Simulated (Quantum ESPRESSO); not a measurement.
# Band structure of RbBr

RbBr, cubic, space group Fm3̄m (No. 225), with a = 6.854 Å. These bands were computed with PBE in Quantum ESPRESSO (a plane-wave cutoff of 1034 eV). Dots are the computed points. Zero is the top of the valence band.

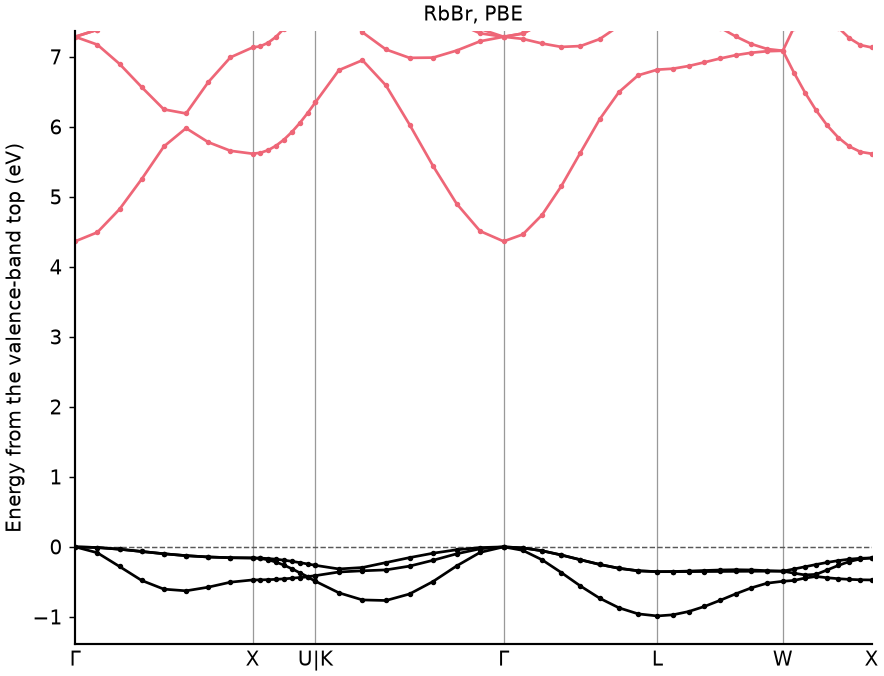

Both band edges lie at Γ on this path. The gap is 4.36 eV and direct on this path, to within 0.01 eV. The uppermost set of filled bands, three in number, spans 1.0 eV on these lines. Gaps from PBE tend to fall short of measured ones, often by a third or more. Spin–orbit coupling isn't included.

```
point  highest filled (eV)  lowest empty (eV)  difference (eV)
    Γ                 0.00               4.36             4.36
    X                −0.16               5.62             5.77
    U                −0.26               6.35             6.61
    K                −0.26               6.35             6.61
    L                −0.35               6.82             7.17
    W                −0.35               7.09             7.43
```

Measured cost of this study's runs, whether or not they are used above (Quantum ESPRESSO's pw.x, PBE, RbBr, 2 atoms, cutoff 76 Ry), all on 4 MPI ranks of Arm Neoverse V1, shared host:

| run | k-mesh | wall time |
| --- | --- | --- |
| SCF | 6×6×6 | 13 s |
| bands at fixed density | – | 13 s |

Each time is that of one step. Some steps read the files of earlier runs, which need not all be listed here.

[This study's Quantum ESPRESSO runs used version 7.5.]
